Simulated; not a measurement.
SnNH5: geometry relaxation

The run: geometry relaxation of SnNH5. Method and program: RKS PBE0-D4/def2-TZVP.

Figures and captions count atoms from 1; the log counts them from 0 in places.

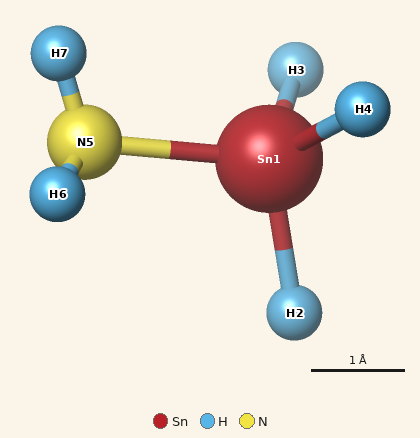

**Figure 1.** The structure as given in the input (ball-and-stick view, seen at a tilt; atoms are numbered from 1 in the order of the input). Sticks mark near contacts. Bond lengths as drawn: H–N 1.01 Å, H–Sn 1.70 to 1.72 Å and N–Sn 2.03 Å.

## The input
```yaml
crystal:
  periodic: [false, false, false]
  atoms:
    - {symbol: Sn, position_ang: [-1.037356, 0.768395, -1.206206]}
    - {symbol: H, position_ang: [-0.705057, -0.690503, -2.021228]}
    - {symbol: H, position_ang: [-1.524566, 0.500243, 0.406276]}
    - {symbol: H, position_ang: [-2.257694, 1.641661, -2.039544]}
    - {symbol: N, position_ang: [0.731452, 1.763178, -1.094165]}
    - {symbol: H, position_ang: [1.136883, 1.948303, -2.003180]}
    - {symbol: H, position_ang: [0.654471, 2.651516, -0.614814]}
basis:
  gaussian: {orbitals: def2-TZVP}
hamiltonian: {xc: pbe0, dispersion: d4}
relax: {f_tol: 0.005, max_steps: 200}
```

Machine: 8 threads of AMD EPYC, 31 GiB of memory available, shared host.

Command:
```bash
dft run in.yaml --threads 8 --pin off --events-out ev --progress --plain --max-ram 19148MiB
```

## Log
```
Functional definition: PBE0
  name "PBE0"
  cite "Adamo & Barone, J. Chem. Phys. 110, 6158 (1999) doi:10.1063/1.478522"
  cite "Perdew, Burke & Ernzerhof, Phys. Rev. Lett. 77, 3865 (1996) doi:10.1103/PhysRevLett.77.3865"
  parent pbe
  parameter a = 0.25
  parameter kappa = 0.804
  parameter beta = 0.06672455060314922
  exchange = (1 - a)*pbe_x(kappa = kappa, mu = beta*pi^2/3) + a*exact_x
  correlation = pbe_c(beta = beta)
836 factors; their error is unknown
mean field evaluation 1: about -7394.4625 eV, gradient 6.0e1 eV
mean field evaluation 2: about -7377.1151 eV, gradient 9.8e1 eV
mean field evaluation 4: about -7401.2644 eV, gradient 2.8e0 eV
mean field evaluation 8: about -7401.2778 eV, gradient 3.4e-2 eV
mean field evaluation 16: about -7401.3521 eV, gradient 6.7e-5 eV
mean field -7401.35213581 eV, -271.9946741744 hartree, gradient 6.7e-5 eV, S^2 0.000000; 0 other end points of the search recorded, 0 dependent functions left out
the calculation of the forces begins
reference -7401.35217157 eV, -271.9946754887 hartree; 17, 17 occupied and 94, 94 virtual orbitals, 836 factors
relax step   1: F+E_penalty+E_count = -7401.43272569 eV  Δ(F+E_penalty+E_count) = +0.000e0 eV  max|allowed force component| = 3.512e-2 eV/Å  Δτ_max = 0.0000 Å  (24 SCF iters, accepted)
these checks for a lower state are left out or cut short: starts, cluster_reference, orbital_swaps, neighbouring_geometries, increment
836 factors; their error is unknown
mean field -7401.35216378 eV, -271.9946752022 hartree, gradient 1.7e-5 eV, S^2 0.000000; 0 other end points of the search recorded, 0 dependent functions left out
the calculation of the forces begins
reference -7401.35219954 eV, -271.9946765162 hartree; 17, 17 occupied and 94, 94 virtual orbitals, 836 factors
relax step   2: F+E_penalty+E_count = -7401.43275725 eV  Δ(F+E_penalty+E_count) = -3.156e-5 eV  max|allowed force component| = 1.728e-2 eV/Å  Δτ_max = 0.0056 Å  (30 SCF iters, accepted)
these checks for a lower state are left out or cut short: starts, cluster_reference, orbital_swaps, neighbouring_geometries, increment
836 factors; their error is unknown
mean field -7401.35219477 eV, -271.9946763410 hartree, gradient 6.1e-6 eV, S^2 0.000000; 0 other end points of the search recorded, 0 dependent functions left out
the calculation of the forces begins
reference -7401.35223053 eV, -271.9946776551 hartree; 17, 17 occupied and 94, 94 virtual orbitals, 836 factors
relax step   3: F+E_penalty+E_count = -7401.43278662 eV  Δ(F+E_penalty+E_count) = -2.937e-5 eV  max|allowed force component| = 2.016e-3 eV/Å  Δτ_max = 0.0029 Å  (21 SCF iters, accepted)
836 factors; their error is unknown
mean field evaluation 32: about -7394.4617 eV, gradient 6.0e1 eV
```

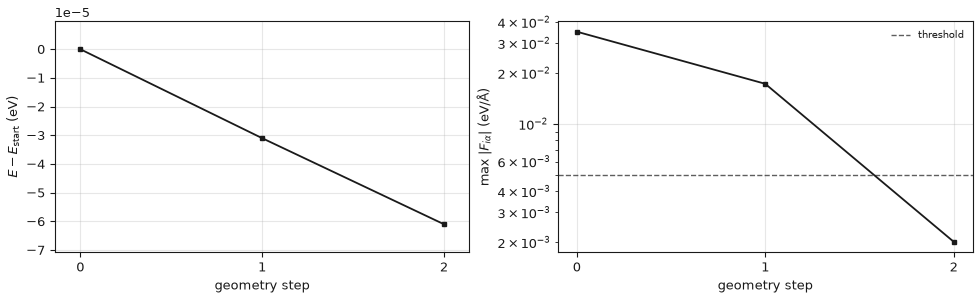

**Figure 2.** Progress of the relaxation, step by step (the first geometry is step 0 here and step 1 in the log). The energy falls by next to nothing (0.0 eV) in 2 geometry steps. The largest force component goes from 0.035 to 0.002 eV/Å. The atoms keep their places after the best rigid fit (all moves are under 0.005 Å).

```
mean field -7401.35219477 eV, -271.9946763410 hartree, gradient 7.3e-6 eV, S^2 0.000000; 1 other end points of the search recorded, 0 dependent functions left out
the calculation of the forces begins
reference -7401.35223053 eV, -271.9946776551 hartree; 17, 17 occupied and 94, 94 virtual orbitals, 836 factors
Total energy: -7401.43282238 eV, -271.9976393511 hartree
Atom 0 at    -1.038093     0.768732    -1.204129 Å, force     0.000667     0.000360    -0.002016 eV/Å
Atom 1 at    -0.704322    -0.688503    -2.022750 Å, force    -0.000186     0.000528     0.000529 eV/Å
Atom 2 at    -1.524831     0.502303     0.407294 Å, force    -0.000295    -0.000087     0.001442 eV/Å
Atom 3 at    -2.258235     1.638782    -2.041690 Å, force     0.000425    -0.000460     0.000027 eV/Å
Atom 4 at     0.731590     1.762349    -1.094591 Å, force    -0.001050    -0.001353    -0.000251 eV/Å
Atom 5 at     1.135209     1.949437    -2.003987 Å, force    -0.000116     0.000999     0.000361 eV/Å
Atom 6 at     0.656815     2.649693    -0.613007 Å, force     0.000554     0.000013    -0.000091 eV/Å
Dipole moment:    -0.088755     0.179520    -0.120901 e Å
```

## Trajectory as extended XYZ (Å, eV, eV/Å), 3 frames, from step=1 to step=3
```
7
Properties=species:S:1:pos:R:3:forces:R:3 step=1 energy=-7401.43273
Sn   -1.0374    0.7684   -1.2062   -0.0092   0.0031   0.0351
H    -0.7051   -0.6905   -2.0212    0.0025  -0.0008  -0.0098
H    -1.5246    0.5002    0.4063    0.0043   0.0041  -0.0140
H    -2.2577    1.6417   -2.0395   -0.0008  -0.0036  -0.0068
N     0.7315    1.7632   -1.0942    0.0012  -0.0075  -0.0059
H     1.1369    1.9483   -2.0032    0.0014   0.0036   0.0024
H     0.6545    2.6515   -0.6148    0.0007   0.0011  -0.0010
7
Properties=species:S:1:pos:R:3:forces:R:3 step=2 energy=-7401.43276
Sn   -1.0383    0.7689   -1.2026    0.0041  -0.0020  -0.0173
H    -0.7044   -0.6864   -2.0248    0.0001  -0.0030   0.0066
H    -1.5247    0.5029    0.4087   -0.0009  -0.0015   0.0025
H    -2.2581    1.6370   -2.0427   -0.0015   0.0039   0.0042
N     0.7317    1.7621   -1.0943   -0.0033   0.0008   0.0034
H     1.1354    1.9485   -2.0038   -0.0018   0.0003   0.0003
H     0.6566    2.6497   -0.6134    0.0033   0.0014   0.0002
7
Properties=species:S:1:pos:R:3:forces:R:3 step=3 energy=-7401.43279
Sn   -1.0381    0.7687   -1.2041    0.0007   0.0004  -0.0020
H    -0.7043   -0.6885   -2.0227   -0.0002   0.0005   0.0005
H    -1.5248    0.5023    0.4073   -0.0003  -0.0001   0.0014
H    -2.2582    1.6388   -2.0417    0.0004  -0.0005   0.0000
N     0.7316    1.7623   -1.0946   -0.0010  -0.0014  -0.0003
H     1.1352    1.9494   -2.0040   -0.0001   0.0010   0.0004
H     0.6568    2.6497   -0.6130    0.0006   0.0000  -0.0001
```

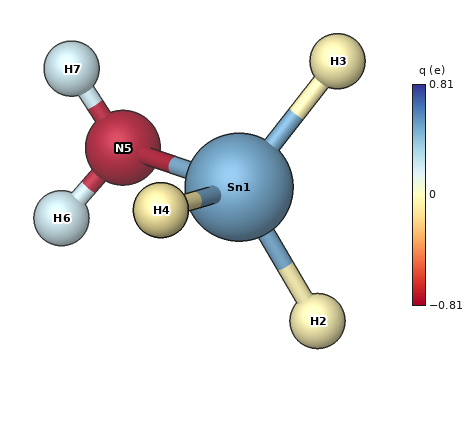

**Figure 3.** Mulliken charges, as the colour of each atom (ball-and-stick view, seen at a tilt; atoms are numbered from 1 in the order of the input; Mulliken charges depend strongly on the basis). By element: Sn +0.50, H −0.08 to +0.23 and N −0.77 e.

## Summary

- outcome: converged
- total energy: −7401.4328 eV
- mean-field energy: −7401.3522 eV
- dispersion energy: −0.0806 eV
- SCF solution under orbital rotations: stable
- largest force (length of the vector) at the end: 0.002 eV/Å
- dipole moment: 1.12 D
- wall time: 0.95 s (CPU time 5.3 s)
- peak memory: 0.52 GiB
